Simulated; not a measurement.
# Elastic-constant calculation of MgS

MgS (2 atoms in the cell), computed with DFT, LDA, PAW with the program's default frozen-core files, scalar-relativistic; elastic constants from stresses of strained cells, no spin polarisation.

The structure derives from an entry of the Crystallography Open Database. It belongs to a series of runs on one base structure; here: ions clamped, PAW files.

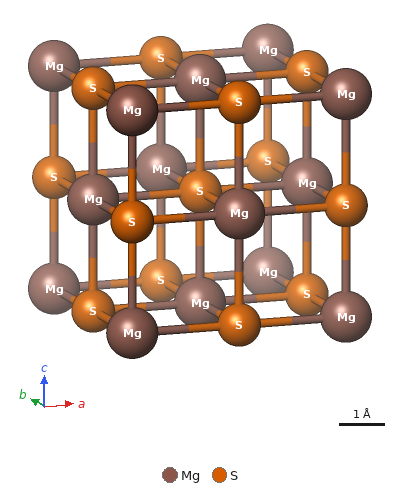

Fig. 1: The structure as given in the input (ball-and-stick view of the cell 4 times as large as that of the calculation, set on its symmetry axes, seen slightly off an axis). Near neighbours in the crystal (not all of them lie inside the picture): Mg has 6 S at 2.56 Å; S has 6 Mg at 2.56 Å.

Input file
```yaml
crystal:
  lattice:
    - [0.0, 2.56418214362, 2.56418214362]
    - [2.56418214362, 0.0, 2.56418214362]
    - [2.56418214362, 2.56418214362, 0.0]
  atoms:
    - { symbol: Mg, position: [0.0, 0.0, 0.0] }
    - { symbol: S, position: [0.5, 0.5, 0.5] }
kpoints:
  mp_grid: { grid: [8, 8, 8] }
scf:
  occupations: { method: fixed }
hamiltonian:
  xc: lda
  pseudopotentials: { kind: paw }
elastic:
  mode: clamped_ion
  stencil: two_point
  amplitude: 0.005
```

Machine: 1 thread of Arm Neoverse V1, 24 GiB of memory available, shared host.

Launch command:
```bash
dft run input.yaml --threads 1 --pin off --max-ram 2560MiB --backend cpu --events-out ev --progress --plain --runs-dir out
```

The program's output
```
Engine: dft, aarch64-unknown-linux-gnu
Pseudopotentials: kind: paw
Pseudopotential: Mg, paw, valence charge 10, recommended cutoff 420 eV (normal), Mg.paw
Pseudopotential: S, paw, valence charge 6, recommended cutoff 420 eV (normal), S.paw
Functional definition: SPW92
  exchange = slater_x
  correlation = pw_c
Crystal: 2 atoms, lattice volume = 33.719 Å³
Basis set: ecut = 420 eV, 645 PW (Γ)
Bands: 12, of which v1, the nominal top of the filled ones, is band 8 counted from 1 (7 counted from 0)
Symmetry: 48 space group operations
Space group: Fm-3m (ITA 225), of the structure as read, at distance tolerance 3.2e-5 Å
k-points: 29 of 512
Non-local potential: Mg, projectors of the file, l = 0: 3, l = 1: 2, l = 2: 1
Non-local potential: S, projectors of the file, l = 0: 2, l = 1: 2, l = 2: 2
PAW form: soft (Blöchl's): semilocal exchange-correlation on the pseudo side does not see the compensation charge
PAW frozen core: Mg, regenerated for the run's functional, and the local potential with it (the file was generated under x = pbe(κ = 0.804, μ = 0.2195149727645171), c = pbe(β = 0.06672455060314922))
PAW frozen core: S, regenerated for the run's functional, and the local potential with it (the file was generated under x = pbe(κ = 0.804, μ = 0.2195149727645171), c = pbe(β = 0.06672455060314922))
PAW one-centre angular grid: Mg, 110 points (default); XC on 64 Gauss nodes
PAW one-centre angular grid: S, 110 points (default); XC on 64 Gauss nodes
Initial density: superposition of atomic densities (neutral atoms: chi_scale 0, normalization atom), corrected by the library's trained network
Initial wavefunctions: pseudopotential atomic-orbital guess
Functional: x = slater, c = lda
SCF iter   1: F=—  HF=-2774.185340 eV  |F-HF|=—  |Δ(HF+E_count)|=         —  Δρ=6.79e-3  dr2=8.46e-3  ethr=1.77e-3  ⟨swp⟩=5.2  Hψ=1871  notcnv=0  defer=46
preconditioner: auto → none  [insulator: Δε(μ)=2.602 eV  Ē_g=11.832 eV  n_scr=8 (ndim 8)  ℏωp=18.1 eV  f_vac=0.000  ε∞_Penn≈3.3]
SCF iter   2: F=—  HF=-2774.179280 eV  |F-HF|=—  |Δ(HF+E_count)|=   6.06e-3  Δρ=2.77e-3  dr2=1.51e-3  ethr=5.29e-5  ⟨swp⟩=2.6  Hψ=844  notcnv=0  defer=52
SCF iter   3: F=—  HF=-2774.178587 eV  |F-HF|=—  |Δ(HF+E_count)|=   6.92e-4  Δρ=4.63e-4  dr2=6.27e-5  ethr=9.45e-6  ⟨swp⟩=2.0  Hψ=643  notcnv=0  defer=52
SCF iter   4: F=—  HF=-2774.178573 eV  |F-HF|=—  |Δ(HF+E_count)|=   1.44e-5  Δρ=2.44e-4  dr2=3.37e-5  ethr=3.92e-7  ⟨swp⟩=2.0  Hψ=464  notcnv=0  defer=44
SCF iter   5: F=—  HF=-2774.178561 eV  |F-HF|=—  |Δ(HF+E_count)|=   1.23e-5  Δρ=5.00e-5  dr2=1.30e-6  ethr=2.11e-7  ⟨swp⟩=2.0  Hψ=438  notcnv=0
SCF iter   6: F=—  HF=-2774.178562 eV  |F-HF|=—  |Δ(HF+E_count)|=   1.02e-6  Δρ=6.05e-6  dr2=1.51e-8  ethr=8.13e-9  ⟨swp⟩=2.0  Hψ=457  notcnv=0
SCF iter   7: F=—  HF=-2774.178562 eV  |F-HF|=—  |Δ(HF+E_count)|=   5.41e-9  Δρ=6.34e-7  dr2=1.07e-10  ethr=9.45e-11  ⟨swp⟩=2.0  Hψ=449  notcnv=0
SCF iter   8: F=—  HF=-2774.178562 eV  |F-HF|=—  |Δ(HF+E_count)|=  5.87e-11  Δρ=2.04e-8  dr2=1.71e-13  ethr=6.69e-13 (applied; sched 1.00e-12)  ⟨swp⟩=2.1  Hψ=577  notcnv=0
SCF iter   9: F=-2774.178562 eV  HF=-2774.178562 eV  |F-HF|=0.00e0  |Δ(HF+E_count)|=  4.55e-13  Δρ=9.02e-10  dr2=3.22e-16  ethr=1.00e-12  ⟨swp⟩=5.0  Hψ=1456  notcnv=0
SCF 1 converged in 9 iterations: F = -2774.178562 eV  dr2 = 3.22e-16
  greatest PAW one-centre occupation: 1.000 electrons in one spin orbital (limit 2), on the Mg atom at site 0 (counted from 0), in its partial waves of l = 0
Crystal: 2 atoms, lattice volume = 33.551 Å³
Symmetry: 16 space group operations
k-points: 59 of 512
Initial density: handed on by an earlier stage of this run
Initial wavefunctions: those handed on with the density
iter 1 solved again at ethr=2.04e-7 eV; its pass at ethr=3.10e-3 eV (dr2=3.27e-5 eV) is discarded
SCF iter   1: F=—  HF=-2774.178100 eV  |F-HF|=—  |Δ(HF+E_count)|=         —  Δρ=3.63e-4  dr2=5.18e-5  ethr=2.04e-7  ⟨swp⟩=3.7  Hψ=4670  notcnv=0  defer=116
preconditioner: auto → none  [insulator: Δε(μ)=2.631 eV  Ē_g=11.886 eV  n_scr=8 (ndim 8)  ℏωp=18.1 eV  f_vac=0.000  ε∞_Penn≈3.3]
SCF iter   2: F=—  HF=-2774.178081 eV  |F-HF|=—  |Δ(HF+E_count)|=   1.84e-5  Δρ=1.39e-4  dr2=7.08e-6  ethr=2.04e-7  ⟨swp⟩=2.4  Hψ=936  notcnv=0  defer=49
SCF iter   3: F=—  HF=-2774.178077 eV  |F-HF|=—  |Δ(HF+E_count)|=   3.87e-6  Δρ=2.47e-5  dr2=2.18e-7  ethr=4.43e-8  ⟨swp⟩=2.2  Hψ=916  notcnv=0  defer=3
SCF iter   4: F=—  HF=-2774.178077 eV  |F-HF|=—  |Δ(HF+E_count)|=   5.54e-8  Δρ=7.54e-6  dr2=1.06e-8  ethr=1.36e-9  ⟨swp⟩=2.0  Hψ=925  notcnv=0  defer=1
SCF iter   5: F=—  HF=-2774.178077 eV  |F-HF|=—  |Δ(HF+E_count)|=   1.54e-9  Δρ=1.12e-6  dr2=2.09e-10  ethr=6.61e-11  ⟨swp⟩=2.4  Hψ=980  notcnv=0  defer=1
SCF iter   6: F=—  HF=-2774.178077 eV  |F-HF|=—  |Δ(HF+E_count)|=  6.55e-11  Δρ=1.74e-7  dr2=4.02e-12  ethr=1.31e-12  ⟨swp⟩=2.0  Hψ=1154  notcnv=0  defer=1
SCF iter   7: F=-2774.178077 eV  HF=-2774.178077 eV  |F-HF|=0.00e0  |Δ(HF+E_count)|=  4.55e-13  Δρ=1.49e-8  dr2=3.02e-14  ethr=1.00e-12  ⟨swp⟩=3.2  Hψ=2984  notcnv=0
SCF 2 converged in 7 iterations: F = -2774.178077 eV  dr2 = 3.02e-14
Crystal: 2 atoms, lattice volume = 33.888 Å³
iter 1 solved again at ethr=3.54e-10 eV; its pass at ethr=3.10e-3 eV (dr2=5.67e-8 eV) is discarded
SCF iter   1: F=—  HF=-2774.178181 eV  |F-HF|=—  |Δ(HF+E_count)|=         —  Δρ=2.59e-5  dr2=5.63e-8  ethr=3.54e-10  ⟨swp⟩=2.3  Hψ=4232  notcnv=0  defer=62
preconditioner: auto → none  [insulator: Δε(μ)=2.615 eV  Ē_g=11.827 eV  n_scr=8 (ndim 8)  ℏωp=18.0 eV  f_vac=0.000  ε∞_Penn≈3.3]
SCF iter   2: F=—  HF=-2774.178181 eV  |F-HF|=—  |Δ(HF+E_count)|=   1.09e-7  Δρ=1.22e-5  dr2=6.36e-9  ethr=3.52e-10  ⟨swp⟩=2.3  Hψ=906  notcnv=0  defer=62
SCF iter   3: F=—  HF=-2774.178181 eV  |F-HF|=—  |Δ(HF+E_count)|=   3.82e-8  Δρ=3.13e-6  dr2=3.98e-10  ethr=3.97e-11  ⟨swp⟩=2.1  Hψ=928  notcnv=0  defer=62
SCF iter   4: F=—  HF=-2774.178181 eV  |F-HF|=—  |Δ(HF+E_count)|=   2.55e-9  Δρ=8.96e-7  dr2=1.20e-11  ethr=2.49e-12  ⟨swp⟩=2.0  Hψ=909  notcnv=0  defer=62
SCF iter   5: F=-2774.178181 eV  HF=-2774.178181 eV  |F-HF|=4.55e-13  |Δ(HF+E_count)|=  2.45e-10  Δρ=2.56e-8  dr2=1.41e-14  ethr=1.00e-12  ⟨swp⟩=4.0  Hψ=2824  notcnv=0
SCF 3 converged in 5 iterations: F = -2774.178181 eV  dr2 = 1.41e-14
Symmetry: 8 space group operations
k-points: 95 of 512
iter 1 solved again at ethr=3.92e-8 eV; its pass at ethr=3.10e-3 eV (dr2=6.28e-6 eV) is discarded
SCF iter   1: F=—  HF=-2774.178414 eV  |F-HF|=—  |Δ(HF+E_count)|=         —  Δρ=1.58e-4  dr2=9.85e-6  ethr=3.92e-8  ⟨swp⟩=3.1  Hψ=7332  notcnv=0  defer=186
preconditioner: auto → none  [insulator: Δε(μ)=2.625 eV  Ē_g=11.856 eV  n_scr=8 (ndim 8)  ℏωp=18.1 eV  f_vac=0.000  ε∞_Penn≈3.3]
SCF iter   2: F=—  HF=-2774.178412 eV  |F-HF|=—  |Δ(HF+E_count)|=   1.76e-6  Δρ=7.08e-5  dr2=1.58e-6  ethr=3.92e-8  ⟨swp⟩=2.0  Hψ=1375  notcnv=0  defer=66
SCF iter   3: F=—  HF=-2774.178411 eV  |F-HF|=—  |Δ(HF+E_count)|=   6.60e-7  Δρ=1.01e-5  dr2=1.44e-8  ethr=9.88e-9  ⟨swp⟩=2.1  Hψ=1434  notcnv=0  defer=3
SCF iter   4: F=—  HF=-2774.178411 eV  |F-HF|=—  |Δ(HF+E_count)|=   5.94e-9  Δρ=4.70e-7  dr2=8.85e-11  ethr=8.98e-11  ⟨swp⟩=1.7  Hψ=1298  notcnv=0  defer=3
SCF iter   5: F=—  HF=-2774.178411 eV  |F-HF|=—  |Δ(HF+E_count)|=  3.09e-11  Δρ=1.87e-7  dr2=1.50e-11  ethr=5.53e-13 (applied; sched 1.00e-12)  ⟨swp⟩=2.0  Hψ=1616  notcnv=0  defer=3
SCF iter   6: F=—  HF=-2774.178411 eV  |F-HF|=—  |Δ(HF+E_count)|=  4.09e-12  Δρ=7.42e-8  dr2=2.36e-12  ethr=9.37e-14 (applied; sched 1.00e-12)  ⟨swp⟩=2.2  Hψ=1399  notcnv=0  defer=3
SCF iter   7: F=—  HF=-2774.178411 eV  |F-HF|=—  |Δ(HF+E_count)|=  1.36e-12  Δρ=1.59e-8  dr2=1.10e-13  ethr=1.47e-14 (applied; sched 1.00e-12)  ⟨swp⟩=2.0  Hψ=1446  notcnv=0  defer=3
SCF iter   8: F=-2774.178411 eV  HF=-2774.178411 eV  |F-HF|=0.00e0  |Δ(HF+E_count)|=    0.00e0  Δρ=1.75e-9  dr2=1.33e-15  ethr=1.00e-12  ⟨swp⟩=4.0  Hψ=3332  notcnv=0
SCF 4 converged in 8 iterations: F = -2774.178411 eV  dr2 = 1.33e-15
iter 1 solved again at ethr=3.39e-12 eV; its pass at ethr=3.10e-3 eV (dr2=5.43e-10 eV) is discarded
SCF iter   1: F=—  HF=-2774.178411 eV  |F-HF|=—  |Δ(HF+E_count)|=         —  Δρ=1.65e-6  dr2=5.01e-10  ethr=3.39e-12  ⟨swp⟩=3.1  Hψ=7191  notcnv=0  defer=100
preconditioner: auto → none  [insulator: Δε(μ)=2.624 eV  Ē_g=11.856 eV  n_scr=8 (ndim 8)  ℏωp=18.1 eV  f_vac=0.000  ε∞_Penn≈3.3]
SCF iter   2: F=—  HF=-2774.178411 eV  |F-HF|=—  |Δ(HF+E_count)|=  9.96e-11  Δρ=8.26e-7  dr2=8.72e-11  ethr=3.13e-12  ⟨swp⟩=2.1  Hψ=1401  notcnv=0  defer=100
SCF iter   3: F=—  HF=-2774.178411 eV  |F-HF|=—  |Δ(HF+E_count)|=  5.50e-11  Δρ=2.23e-7  dr2=9.38e-12  ethr=5.45e-13 (applied; sched 1.00e-12)  ⟨swp⟩=1.3  Hψ=1200  notcnv=0  defer=100
SCF iter   4: F=-2774.178411 eV  HF=-2774.178411 eV  |F-HF|=9.09e-13  |Δ(HF+E_count)|=  3.64e-12  Δρ=1.16e-8  dr2=2.49e-14  ethr=1.00e-12  ⟨swp⟩=3.5  Hψ=4513  notcnv=0
SCF 5 converged in 4 iterations: F = -2774.178411 eV  dr2 = 2.49e-14
SCF converged after 9 iterations
Free energy (F): -2774.178562 eV
Harris-Foulkes:  -2774.178562 eV  (|F-HF|=0.00e0)
Internal energy: -2774.178562 eV  (E = F + TS)
E sigma→0 (E₀):  -2774.178562 eV
Fermi energy:    6.702864 eV
--- Per-component energies (eV) ---
  E_band       = -325.697743
  E_kinetic    = 186.790208
  E_local      = -1644.902640  (includes V_loc(G=0)·N_el)
  E_nonlocal   = 125.285532
  E_hartree    = 584.740112
  E_xc         = -127.126449
  E_vxc        = -127.869083  (∫ρ·V_xc dr)
  E_paw        = -840.277845  (= ΣΔE_a)
  E_vpaw       = -34.481987  (= ΣTr[D̂ρ^β])
  E_aug_tail   = 0.000004  (compensation charges beyond the density's cutoff)
  E_ewald      = -1058.991160
  E_core_change = 0.303677  (= ΣΔE_core)
  E_smearing   = -0.000000  (= −TS)
  E_closure    = -0.000000  (closes the sum)
  Σ components = -2774.178562   (vs F -2774.178562, Δ=0.00e0)
--- Forces (eV/Å), atoms counted from 1 ---
  atom   1  Mg    -0.00000000     0.00000000    -0.00000000
  atom   2  S      0.00000000    -0.00000000     0.00000000
  max |Σ_I F_I| component: 4.60e-30 eV/Å
--- Stress (GPa, compression-positive) ---
        0.041333      -0.000000       0.000000
        0.000000       0.041333       0.000000
        0.000000      -0.000000       0.041333
  P = ⅓ Tr σ = 0.0413 GPa (0.413 kbar)
--- Band table (eV; the first three rows and the last of 29) ---
  k-point 0: bands = ["-67.2272", "-34.6533", "-34.6533", "-34.6533", "-6.2059", "6.7029", "6.7029", "6.7029", "10.5326", "14.4676", "14.4676", "14.4676"]
  k-point 1: bands = ["-67.2271", "-34.6545", "-34.6535", "-34.6535", "-6.0410", "5.5974", "6.5912", "6.5912", "11.3306", "14.1920", "14.7331", "14.7331"]
  k-point 2: bands = ["-67.2270", "-34.6575", "-34.6539", "-34.6539", "-5.5918", "3.7359", "6.3494", "6.3494", "11.6272", "14.3836", "14.3836", "15.0787"]
  k-point 28: bands = ["-67.2266", "-34.6587", "-34.6587", "-34.6566", "-4.2934", "3.2419", "3.2419", "4.1659", "11.9426", "14.5747", "14.5747", "14.7193"]
--- Elastic constants: 2 strain directions × 2 members + reference (group order 48) ---
  dense FFT box of the reference and of every strained cell: 25×25×25
  strains applied: 11, 23; error gains: componentwise 1.00 (the most a stress slope's error grows in a printed constant), spectral 1.73 (1 for all six strains in a standard setting)
  C = ∂σ_k/∂η_j (tension-positive GPa; Voigt order 11 22 33 23 13 12):
       164.186     43.027     43.027     -0.000      0.000     -0.000
        43.027    164.186     43.027     -0.000     -0.000     -0.000
        43.027     43.027    164.186     -0.000     -0.000     -0.000
         0.000      0.000      0.000     57.022      0.000     -0.000
         0.000      0.000     -0.000     -0.000     57.022      0.000
        -0.000      0.000     -0.000     -0.000     -0.000     57.022
  reference stress σ⁰ (GPa):     -0.041     -0.041     -0.041      0.000     -0.000      0.000
  C* (energy form; C + prestress term) asymmetry max|C*_kj − C*_jk| = 7.105e-15 GPa — a small one proves nothing (zero by symmetry where the batch's group is 432, −43m or m−3m); a large one is finite-difference/SCF noise where every solve meets its electron count
  moduli (Voigt/Reuss/Hill, GPa): K = 83.41/83.41/83.41   G = 58.45/58.39/58.42   E = 142.09   ν = 0.216
  mechanically stable: yes (min eigenvalue of sym C = 57.02 GPa)
  strain η (Voigt 11):  stress-route row diagonal C_11 = 164.19 GPa, energy-path curvature d²(F+E_count+ΔE)/dδ²/Ω₀ = 164.16 GPa
         δ    σ_11 (GPa)             F (eV)   n_scf  n_hpsi   n_pw
    -5.000e-3      -0.8867       -2774.1780774       7   13411    668
     5.000e-3       0.7551       -2774.1781810       5   10651    684
  strain η (Voigt 23):  stress-route row diagonal C_44 = 57.02 GPa, energy-path curvature d²(F+E_count+ΔE)/dδ²/Ω₀ = 57.05 GPa
         δ    σ_23 (GPa)             F (eV)   n_scf  n_hpsi   n_pw
    -5.000e-3      -0.2851       -2774.1784112       8   20594    678
     5.000e-3       0.2851       -2774.1784112       4   15685    678
```

Key numbers

```tsv
quantity	value
outcome	converged
space group (tolerance 0.01 Å)	Fm-3m (225)
electrons treated	16
free energy	−2774.1786 eV
Fermi energy	6.703 eV
gap on the k-point mesh	2.65 eV
pressure	0.04 GPa
largest force (length of the vector)	under 0.001 eV/Å
wall time	7.2 s
peak memory	0.3 GiB
```
